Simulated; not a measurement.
# Atoms in GaCu₃

GaCu₃ in the hexagonal space group P6₃/mmc, with a = 5.154 Å and c = 4.174 Å. This is the relaxed structure, by PBEsol.

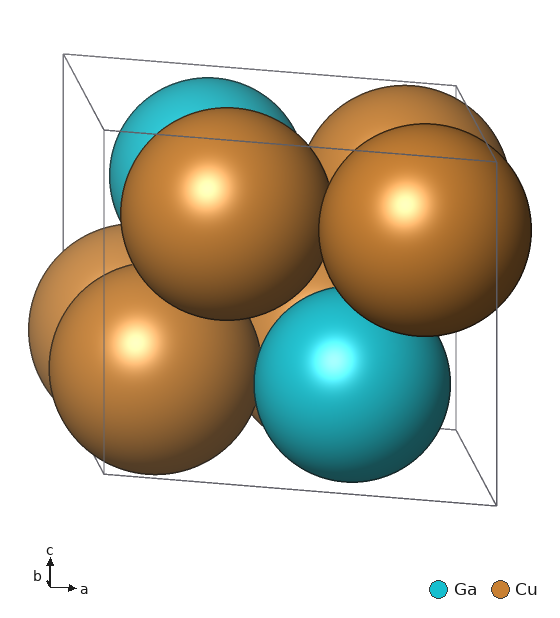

Balls are drawn so that nearest neighbours touch.

Each Ga has twelve Cu neighbours, 2.57–2.58 Å away, at the corners of an anticuboctahedron. Each Cu has eight Cu and four Ga neighbours, 2.55–2.60 Å away, at the corners of an anticuboctahedron.

With 2 formula units in a cell of 96.0 Å³ the density is 9.00 g/cm³. Whether GaCu₃ takes this structure at room conditions isn't tested here.

Measured cost: 30 s on 4 threads of Arm Neoverse V2, shared host (cell relaxation, PBEsol, GaCu3, 8 atoms, k-mesh 9×9×9, cutoff 420 eV).
